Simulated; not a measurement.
# C4H5F3: single points with varied inputs

How do the results and run time of C4H5F3 respond when the settings are drawn wide?

Computed with an electronic-structure code, Gaussian basis. Level: the settings change from run to run.

## (1) The geometry

The structure was relaxed beforehand with PBE0-D4 in a triple-zeta def2 set.

SMILES `FC/C=C/C(F)F`, 12 atoms, charge 0, spin multiplicity 1.

Atoms are counted from 1 here; the program's logs count them from 0.

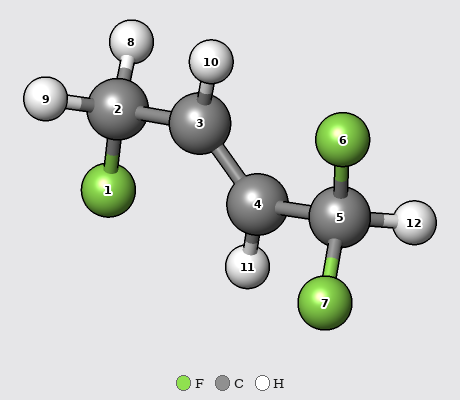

The structure; fluorine green, carbon grey, hydrogen white; atoms are numbered from 1 in the order of the file.

## (2) wB97X/pcseg-2

in.yaml reads:

```yaml
crystal:
  periodic: [false, false, false]
  atoms:
    - {symbol: F, position_ang: [0.925964, -2.278753, 0.454441]}
    - {symbol: C, position_ang: [0.348362, -1.389203, 1.330395]}
    - {symbol: C, position_ang: [-0.086417, -0.143337, 0.651979]}
    - {symbol: C, position_ang: [0.067131, 0.097465, -0.639189]}
    - {symbol: C, position_ang: [-0.379399, 1.354651, -1.297211]}
    - {symbol: F, position_ang: [-0.857198, 2.251883, -0.399187]}
    - {symbol: F, position_ang: [0.671760, 1.941093, -1.936187]}
    - {symbol: H, position_ang: [-0.507136, -1.885791, 1.804075]}
    - {symbol: H, position_ang: [1.079960, -1.159985, 2.114576]}
    - {symbol: H, position_ang: [-0.555869, 0.598287, 1.292394]}
    - {symbol: H, position_ang: [0.531123, -0.632013, -1.294024]}
    - {symbol: H, position_ang: [-1.161281, 1.190605, -2.048064]}
basis:
  gaussian: {orbitals: pcseg-2}
hamiltonian: {xc: {name: wB97X}}
output: {forces: true}
```

Launch:

```
> dft run in.yaml --threads 4 --pin off --events-out ev --progress --plain --max-ram 11315MiB
```

Output, cut to the lines that bear on the results:

```text
Functional definition: wB97X
  name "wB97X"
  cite "Chai & Head-Gordon, J. Chem. Phys. 128, 084106 (2008) doi:10.1063/1.2834918"
  cite "Becke, J. Chem. Phys. 107, 8554 (1997) doi:10.1063/1.475007"
[...]
  # The coefficients of nought are those of the uniform gas.
[...]
      + exact_x_lr(omega)
[...]
      + integral(e_c_pw_opposite_spin*poly(b97_u_opposite, 1, cos1, cos2, cos3, cos4))
1365 factors; their error is unknown
342 factors; integrals over basis functions are off by at most 6.5e-6 eV
[...]
mean field -12381.61890957 eV, -455.0161023639 hartree, gradient 3.8e-5 eV, S^2 0.000000; 0 other end points of the search recorded, 0 dependent functions left out
[...]
reference -12381.61887296 eV, -455.0161010185 hartree; 28, 28 occupied and 252, 252 virtual orbitals, 1365 factors
Total energy: -12381.61887296 eV, -455.0161010185 hartree
Atom 0 at     0.925964    -2.278753     0.454441 Å, force     0.085256    -0.130445    -0.137345 eV/Å
Atom 1 at     0.348362    -1.389203     1.330395 Å, force    -0.054255    -0.043827     0.381368 eV/Å
Atom 2 at    -0.086417    -0.143337     0.651979 Å, force    -0.058298     0.222605    -0.216759 eV/Å
Atom 3 at     0.067131     0.097465    -0.639189 Å, force     0.057789    -0.208703     0.203281 eV/Å
Atom 4 at    -0.379399     1.354651    -1.297211 Å, force    -0.183187    -0.074345    -0.219540 eV/Å
Atom 5 at    -0.857198     2.251883    -0.399187 Å, force    -0.054260     0.128018     0.117619 eV/Å
Atom 6 at     0.671760     1.941093    -1.936187 Å, force     0.110281     0.064837    -0.052296 eV/Å
Atom 7 at    -0.507136    -1.885791     1.804075 Å, force     0.079368     0.043664    -0.060424 eV/Å
Atom 8 at     1.079960    -1.159985     2.114576 Å, force    -0.060755    -0.020141    -0.088753 eV/Å
Atom 9 at    -0.555869     0.598287     1.292394 Å, force     0.027270    -0.043336    -0.033365 eV/Å
Atom 10 at     0.531123    -0.632013    -1.294024 Å, force    -0.019578     0.041821     0.031415 eV/Å
Atom 11 at    -1.161281     1.190605    -2.048064 Å, force     0.070369     0.019851     0.074799 eV/Å
Dipole moment:    -0.286518    -0.225318     0.280548 e Å
```

It took 15 s on 4 threads of Arm Neoverse V1, shared host; peak memory 0.98 GiB.

Largest force 0.388 eV/Å, dipole 2.21 D.

## (3) PBE0/def2-SVP

This run has coordinates scaled by 1.25.

in.yaml reads:

```yaml
crystal:
  periodic: [false, false, false]
  atoms:
    - {symbol: F, position_ang: [1.157455, -2.848442, 0.568052]}
    - {symbol: C, position_ang: [0.435452, -1.736504, 1.662994]}
    - {symbol: C, position_ang: [-0.108022, -0.179171, 0.814973]}
    - {symbol: C, position_ang: [0.083914, 0.121831, -0.798987]}
    - {symbol: C, position_ang: [-0.474249, 1.693313, -1.621514]}
    - {symbol: F, position_ang: [-1.071498, 2.814854, -0.498984]}
    - {symbol: F, position_ang: [0.839699, 2.426366, -2.420233]}
    - {symbol: H, position_ang: [-0.633919, -2.357239, 2.255094]}
    - {symbol: H, position_ang: [1.349950, -1.449981, 2.643221]}
    - {symbol: H, position_ang: [-0.694836, 0.747859, 1.615493]}
    - {symbol: H, position_ang: [0.663904, -0.790016, -1.617530]}
    - {symbol: H, position_ang: [-1.451601, 1.488256, -2.560080]}
basis:
  gaussian: {orbitals: def2-SVP}
hamiltonian: {xc: {name: PBE0}}
output: {forces: true}
```

The command is unchanged.

Output, cut to the lines that bear on the results:

```text
Functional definition: PBE0
  name "PBE0"
  cite "Adamo & Barone, J. Chem. Phys. 110, 6158 (1999) doi:10.1063/1.478522"
  cite "Perdew, Burke & Ernzerhof, Phys. Rev. Lett. 77, 3865 (1996) doi:10.1103/PhysRevLett.77.3865"
  parent pbe
[...]
1234 factors; integrals over basis functions are off by at most 9.5e-4 eV
[...]
mean field -12344.04900813 eV, -453.6354339517 hartree, gradient 1.3e-5 eV, S^2 0.000000; 0 other end points of the search recorded, 0 dependent functions left out
[...]
reference -12344.04903321 eV, -453.6354348735 hartree; 28, 28 occupied and 95, 95 virtual orbitals, 1234 factors
Total energy: -12344.04903321 eV, -453.6354348735 hartree
Atom 0 at     1.157455    -2.848442     0.568052 Å, force    -2.387241     3.739933     3.440187 eV/Å
Atom 1 at     0.435452    -1.736504     1.662994 Å, force     0.078393    -0.266254     0.024045 eV/Å
Atom 2 at    -0.108022    -0.179171     0.814973 Å, force     0.381879     1.032978    -3.880006 eV/Å
Atom 3 at     0.083914     0.121831    -0.798987 Å, force    -0.216705    -0.812873     3.753983 eV/Å
Atom 4 at    -0.474249     1.693313    -1.621514 Å, force     0.309788     0.874537     0.249389 eV/Å
Atom 5 at    -1.071498     2.814854    -0.498984 Å, force     2.218862    -4.014317    -3.875611 eV/Å
Atom 6 at     0.839699     2.426366    -2.420233 Å, force    -4.555980    -2.539485     2.875816 eV/Å
Atom 7 at    -0.633919    -2.357239     2.255094 Å, force     3.579783     1.952574    -2.298560 eV/Å
Atom 8 at     1.349950    -1.449981     2.643221 Å, force    -2.872255    -0.982125    -3.571090 eV/Å
Atom 9 at    -0.694836     0.747859     1.615493 Å, force     2.061269    -3.201461    -2.806257 eV/Å
Atom 10 at     0.663904    -0.790016    -1.617530 Å, force    -2.013109     3.260902     2.871537 eV/Å
Atom 11 at    -1.451601     1.488256    -2.560080 Å, force     3.415316     0.955591     3.216568 eV/Å
Dipole moment:    -0.450946    -0.389652     0.417521 e Å
```

It took 1.8 s on 4 threads of Arm Neoverse V1, shared host.

Largest force 6.005 eV/Å, dipole 3.50 D.

## (4) revPBE0/def2-TZVPP

Set apart from the defaults: coordinates scaled by 0.96, D3(BJ) dispersion, the search for lower states set to full.

in.yaml reads:

```yaml
crystal:
  periodic: [false, false, false]
  atoms:
    - {symbol: F, position_ang: [0.888926, -2.187603, 0.436264]}
    - {symbol: C, position_ang: [0.334427, -1.333635, 1.277179]}
    - {symbol: C, position_ang: [-0.082961, -0.137603, 0.625899]}
    - {symbol: C, position_ang: [0.064446, 0.093566, -0.613622]}
    - {symbol: C, position_ang: [-0.364223, 1.300465, -1.245323]}
    - {symbol: F, position_ang: [-0.822911, 2.161808, -0.383220]}
    - {symbol: F, position_ang: [0.644889, 1.863449, -1.858739]}
    - {symbol: H, position_ang: [-0.486850, -1.810360, 1.731912]}
    - {symbol: H, position_ang: [1.036762, -1.113586, 2.029993]}
    - {symbol: H, position_ang: [-0.533634, 0.574356, 1.240699]}
    - {symbol: H, position_ang: [0.509878, -0.606732, -1.242263]}
    - {symbol: H, position_ang: [-1.114830, 1.142980, -1.966142]}
basis:
  gaussian: {orbitals: def2-TZVPP}
hamiltonian: {xc: {name: revPBE0}, dispersion: d3bj}
scf: {lower_state_search: full}
output: {forces: true}
```

Same command.

Output, cut to the lines that bear on the results:

```text
Functional definition: revPBE0
  name "revPBE0"
  cite "Zhang & Yang, Phys. Rev. Lett. 80, 890 (1998) doi:10.1103/PhysRevLett.80.890"
  cite "Adamo & Barone, J. Chem. Phys. 110, 6158 (1999) doi:10.1063/1.478522"
  cite "Perdew, Burke & Ernzerhof, Phys. Rev. Lett. 77, 3865 (1996) doi:10.1103/PhysRevLett.77.3865"
[...]
1483 factors; their error is unknown
[...]
mean field -12378.01621270 eV, -454.8837056958 hartree, gradient 2.2e-5 eV, S^2 0.000000; 0 other end points of the search recorded, 0 dependent functions left out
[...]
reference -12378.01624651 eV, -454.8837069384 hartree; 28, 28 occupied and 259, 259 virtual orbitals, 1483 factors
Total energy: -12378.51806171 eV, -454.9021483070 hartree
Atom 0 at     0.888926    -2.187603     0.436264 Å, force     1.239676    -1.968054    -1.734979 eV/Å
Atom 1 at     0.334427    -1.333635     1.277179 Å, force    -0.116230    -0.018768     0.707239 eV/Å
Atom 2 at    -0.082961    -0.137603     0.625899 Å, force    -0.447859     0.086588     1.962368 eV/Å
Atom 3 at     0.064446     0.093566    -0.613622 Å, force     0.317023    -0.275002    -1.855429 eV/Å
Atom 4 at    -0.364223     1.300465    -1.245323 Å, force    -0.541104    -0.550993    -0.471015 eV/Å
Atom 5 at    -0.822911     2.161808    -0.383220 Å, force    -1.269777     2.117313     2.045638 eV/Å
Atom 6 at     0.644889     1.863449    -1.858739 Å, force     2.429176     1.313867    -1.611593 eV/Å
Atom 7 at    -0.486850    -1.810360     1.731912 Å, force    -1.337950    -0.696821     0.864903 eV/Å
Atom 8 at     1.036762    -1.113586     2.029993 Å, force     1.047621     0.388238     1.334697 eV/Å
Atom 9 at    -0.533634     0.574356     1.240699 Å, force    -0.748267     1.153304     1.019093 eV/Å
Atom 10 at     0.509878    -0.606732    -1.242263 Å, force     0.733924    -1.156580    -1.046213 eV/Å
Atom 11 at    -1.114830     1.142980    -1.966142 Å, force    -1.306232    -0.393090    -1.214709 eV/Å
Dipole moment:    -0.233991    -0.200982     0.246538 e Å
```

It took 7 s on 4 threads of Arm Neoverse V1, shared host; peak memory 0.87 GiB.

Largest force 3.206 eV/Å, dipole 1.90 D.

## (5) SPW92/def2-mTZVP

in.yaml reads:

```yaml
crystal:
  periodic: [false, false, false]
  atoms:
    - {symbol: F, position_ang: [0.925964, -2.278753, 0.454441]}
    - {symbol: C, position_ang: [0.348362, -1.389203, 1.330395]}
    - {symbol: C, position_ang: [-0.086417, -0.143337, 0.651979]}
    - {symbol: C, position_ang: [0.067131, 0.097465, -0.639189]}
    - {symbol: C, position_ang: [-0.379399, 1.354651, -1.297211]}
    - {symbol: F, position_ang: [-0.857198, 2.251883, -0.399187]}
    - {symbol: F, position_ang: [0.671760, 1.941093, -1.936187]}
    - {symbol: H, position_ang: [-0.507136, -1.885791, 1.804075]}
    - {symbol: H, position_ang: [1.079960, -1.159985, 2.114576]}
    - {symbol: H, position_ang: [-0.555869, 0.598287, 1.292394]}
    - {symbol: H, position_ang: [0.531123, -0.632013, -1.294024]}
    - {symbol: H, position_ang: [-1.161281, 1.190605, -2.048064]}
basis:
  gaussian: {orbitals: def2-mTZVP}
hamiltonian: {xc: {name: SPW92}}
output: {forces: true}
```

Launched as before.

Output, cut to the lines that bear on the results:

```text
Functional definition: SPW92
  name "SPW92"
  cite "Dirac, Proc. Camb. Phil. Soc. 26, 376 (1930) doi:10.1017/S0305004100016108"
  cite "Slater, Phys. Rev. 81, 385 (1951) doi:10.1103/PhysRev.81.385"
  cite "Perdew & Wang, Phys. Rev. B 45, 13244 (1992) doi:10.1103/PhysRevB.45.13244"
[...]
1385 factors; their error is unknown
[...]
mean field -12293.18579659 eV, -451.7662454042 hartree, gradient 5.7e-5 eV, S^2 0.000000; 0 other end points of the search recorded, 0 dependent functions left out
[...]
reference -12293.18583166 eV, -451.7662466928 hartree; 28, 28 occupied and 120, 120 virtual orbitals, 1385 factors
Total energy: -12293.18583166 eV, -451.7662466928 hartree
Atom 0 at     0.925964    -2.278753     0.454441 Å, force     0.038863    -0.029124    -0.125877 eV/Å
Atom 1 at     0.348362    -1.389203     1.330395 Å, force    -0.052702     0.353605    -0.532036 eV/Å
Atom 2 at    -0.086417    -0.143337     0.651979 Å, force     0.211965    -0.489425     0.063370 eV/Å
Atom 3 at     0.067131     0.097465    -0.639189 Å, force    -0.197387     0.463408    -0.012758 eV/Å
Atom 4 at    -0.379399     1.354651    -1.297211 Å, force     0.262051    -0.337552     0.309401 eV/Å
Atom 5 at    -0.857198     2.251883    -0.399187 Å, force    -0.059443     0.077100     0.190083 eV/Å
Atom 6 at     0.671760     1.941093    -1.936187 Å, force     0.160671     0.057040    -0.077916 eV/Å
Atom 7 at    -0.507136    -1.885791     1.804075 Å, force    -0.287309    -0.135097     0.180287 eV/Å
Atom 8 at     1.079960    -1.159985     2.114576 Å, force     0.216608     0.094919     0.279625 eV/Å
Atom 9 at    -0.555869     0.598287     1.292394 Å, force    -0.192125     0.310836     0.233911 eV/Å
Atom 10 at     0.531123    -0.632013    -1.294024 Å, force     0.184934    -0.299425    -0.240458 eV/Å
Atom 11 at    -1.161281     1.190605    -2.048064 Å, force    -0.286125    -0.066285    -0.267631 eV/Å
Dipole moment:    -0.270293    -0.230441     0.289282 e Å
```

Wall time 1.2 s (4 threads of Arm Neoverse V1, shared host).

Largest force 0.641 eV/Å, dipole 2.20 D.

## (6) revPBE/def2-TZVP

Options: atoms shaken by 0.03 Å, D4 dispersion, high accuracy.

in.yaml reads:

```yaml
crystal:
  periodic: [false, false, false]
  atoms:
    - {symbol: F, position_ang: [0.939147, -2.240053, 0.422312]}
    - {symbol: C, position_ang: [0.337695, -1.399074, 1.285043]}
    - {symbol: C, position_ang: [-0.038713, -0.140918, 0.649970]}
    - {symbol: C, position_ang: [0.093165, 0.083990, -0.654739]}
    - {symbol: C, position_ang: [-0.377562, 1.371266, -1.241586]}
    - {symbol: F, position_ang: [-0.816372, 2.217474, -0.392716]}
    - {symbol: F, position_ang: [0.645137, 1.990959, -1.937677]}
    - {symbol: H, position_ang: [-0.534814, -1.914508, 1.845490]}
    - {symbol: H, position_ang: [1.061783, -1.178366, 2.084322]}
    - {symbol: H, position_ang: [-0.566832, 0.648138, 1.262550]}
    - {symbol: H, position_ang: [0.538184, -0.653835, -1.278925]}
    - {symbol: H, position_ang: [-1.113448, 1.144379, -2.078201]}
basis:
  gaussian: {orbitals: def2-TZVP}
hamiltonian: {xc: {name: revPBE}, dispersion: d4}
accuracy: high
output: {forces: true}
```

Launched as before.

Output, cut to the lines that bear on the results:

```text
Functional definition: revPBE
  name "revPBE"
  cite "Zhang & Yang, Phys. Rev. Lett. 80, 890 (1998) doi:10.1103/PhysRevLett.80.890"
  cite "Perdew, Burke & Ernzerhof, Phys. Rev. Lett. 77, 3865 (1996) doi:10.1103/PhysRevLett.77.3865"
[...]
4517 factors; integrals over basis functions are off by at most 2.4e-8 eV
[...]
mean field -12380.11541931 eV, -454.9608501160 hartree, gradient 8.5e-8 eV, S^2 0.000000; 0 other end points of the search recorded, 0 dependent functions left out
[...]
reference -12380.11542397 eV, -454.9608502871 hartree; 28, 28 occupied and 219, 219 virtual orbitals, 4517 factors
Total energy: -12380.87446963 eV, -454.9887447009 hartree
Atom 0 at     0.939147    -2.240053     0.422312 Å, force     0.537204    -1.402345    -1.123985 eV/Å
Atom 1 at     0.337695    -1.399074     1.285043 Å, force    -0.854595     0.043715     2.508792 eV/Å
Atom 2 at    -0.038713    -0.140918     0.649970 Å, force    -1.429129     1.226473     0.257771 eV/Å
Atom 3 at     0.093165     0.083990    -0.654739 Å, force    -0.090596     0.730141     0.816479 eV/Å
Atom 4 at    -0.377562     1.371266    -1.241586 Å, force     0.567975    -2.927147    -3.865168 eV/Å
Atom 5 at    -0.816372     2.217474    -0.392716 Å, force    -1.706097     2.489245     2.712366 eV/Å
Atom 6 at     0.645137     1.990959    -1.937677 Å, force     1.070957     0.361668    -0.380882 eV/Å
Atom 7 at    -0.534814    -1.914508     1.845490 Å, force     0.780037     0.501968    -0.922621 eV/Å
Atom 8 at     1.061783    -1.178366     2.084322 Å, force     0.194617     0.041354     0.306030 eV/Å
Atom 9 at    -0.566832     0.648138     1.262550 Å, force     0.664108    -0.888360    -0.291891 eV/Å
Atom 10 at     0.538184    -0.653835    -1.278925 Å, force     0.323997    -0.458667    -0.799255 eV/Å
Atom 11 at    -1.113448     1.144379    -2.078201 Å, force    -0.058478     0.281955     0.782364 eV/Å
Dipole moment:    -0.268545    -0.209144     0.308410 e Å
```

Wall time 21 s (4 threads of Arm Neoverse V1, shared host); peak memory 1.6 GiB.

Largest force 4.882 eV/Å, dipole 2.21 D.

## (7) wB97X-V/cc-pVTZ

Options: atoms shaken by 0.15 Å, the search for lower states set to light.

in.yaml reads:

```yaml
crystal:
  periodic: [false, false, false]
  atoms:
    - {symbol: F, position_ang: [0.851523, -2.136821, 0.624437]}
    - {symbol: C, position_ang: [0.338889, -1.441103, 1.565280]}
    - {symbol: C, position_ang: [-0.430591, 0.129141, 0.632247]}
    - {symbol: C, position_ang: [0.284805, 0.024374, -0.508075]}
    - {symbol: C, position_ang: [-0.388682, 1.347522, -1.366877]}
    - {symbol: F, position_ang: [-0.838700, 2.266111, -0.613414]}
    - {symbol: F, position_ang: [0.601591, 2.020424, -1.910013]}
    - {symbol: H, position_ang: [-0.916907, -1.886935, 1.670043]}
    - {symbol: H, position_ang: [1.024197, -1.230242, 2.088926]}
    - {symbol: H, position_ang: [-0.744270, 0.597546, 1.198976]}
    - {symbol: H, position_ang: [0.506438, -0.551018, -1.271068]}
    - {symbol: H, position_ang: [-0.994294, 1.237479, -2.103152]}
basis:
  gaussian: {orbitals: cc-pVTZ}
hamiltonian: {xc: {name: wB97X-V}}
scf: {lower_state_search: light}
```

Launched as before.

Output, cut to the lines that bear on the results:

```text
Functional definition: wB97X-V
  name "wB97X-V"
  cite "Mardirossian & Head-Gordon, Phys. Chem. Chem. Phys. 16, 9904 (2014) doi:10.1039/C3CP54374A"
  cite "Becke, J. Chem. Phys. 107, 8554 (1997) doi:10.1063/1.475007"
  cite "Vydrov & Van Voorhis, J. Chem. Phys. 133, 244103 (2010) doi:10.1063/1.3521275"
[...]
      + integral(e_c_pw_opposite_spin*poly(b97_u_opposite, cos0, cos1)) + vv10(b, c)
1394 factors; their error is unknown
342 factors; integrals over basis functions are off by at most 9.2e-6 eV
[...]
mean field -12369.97273155 eV, -454.5881132157 hartree, gradient 2.4e-5 eV, S^2 0.000000; 0 other end points of the search recorded, 0 dependent functions left out
reference -12369.97272983 eV, -454.5881131527 hartree; 28, 28 occupied and 252, 252 virtual orbitals, 1394 factors
Total energy: -12369.97272983 eV, -454.5881131527 hartree
```

Wall time 10 s (4 threads of Arm Neoverse V1, shared host); peak memory 0.73 GiB.

## (8) r2SCAN0/6-31++G**

This run has a grid of angular degree 23, D3(BJ) with three-body dispersion, high accuracy.

in.yaml reads:

```yaml
crystal:
  periodic: [false, false, false]
  atoms:
    - {symbol: F, position_ang: [0.925964, -2.278753, 0.454441]}
    - {symbol: C, position_ang: [0.348362, -1.389203, 1.330395]}
    - {symbol: C, position_ang: [-0.086417, -0.143337, 0.651979]}
    - {symbol: C, position_ang: [0.067131, 0.097465, -0.639189]}
    - {symbol: C, position_ang: [-0.379399, 1.354651, -1.297211]}
    - {symbol: F, position_ang: [-0.857198, 2.251883, -0.399187]}
    - {symbol: F, position_ang: [0.671760, 1.941093, -1.936187]}
    - {symbol: H, position_ang: [-0.507136, -1.885791, 1.804075]}
    - {symbol: H, position_ang: [1.079960, -1.159985, 2.114576]}
    - {symbol: H, position_ang: [-0.555869, 0.598287, 1.292394]}
    - {symbol: H, position_ang: [0.531123, -0.632013, -1.294024]}
    - {symbol: H, position_ang: [-1.161281, 1.190605, -2.048064]}
basis:
  gaussian: {orbitals: "6-31++G**", final_grid: {core_spheres: 8, valence_spheres: 7, degree: 23}}
hamiltonian: {xc: {name: r2SCAN0}, dispersion: d3bjatm}
accuracy: high
```

Launched as before.

Output, cut to the lines that bear on the results:

```text
Functional definition: r2SCAN0
  name "r2SCAN0"
  cite "Bursch, Neugebauer, Ehlert & Grimme, J. Chem. Phys. 156, 134105 (2022) doi:10.1063/5.0086040"
  cite "Furness, Kaplan, Ning, Perdew & Sun, J. Phys. Chem. Lett. 11, 8208 (2020) doi:10.1021/acs.jpclett.0c02405"
  cite "Furness, Kaplan, Ning, Perdew & Sun, J. Phys. Chem. Lett. 11, 9248 (2020) doi:10.1021/acs.jpclett.0c03077"
  parent r2scan
[...]
3550 factors; integrals over basis functions are off by at most 4.5e-9 eV
[...]
mean field -12372.52680448 eV, -454.6819736646 hartree, gradient 2.1e-8 eV, S^2 0.000000; 0 other end points of the search recorded, 0 dependent functions left out
reference -12372.52680654 eV, -454.6819737404 hartree; 28, 28 occupied and 135, 135 virtual orbitals, 3550 factors
Total energy: -12372.59476507 eV, -454.6844711704 hartree
```

It took 7.5 s on 4 threads of Arm Neoverse V1, shared host; peak memory 0.85 GiB.

[end of part 1 of 2]
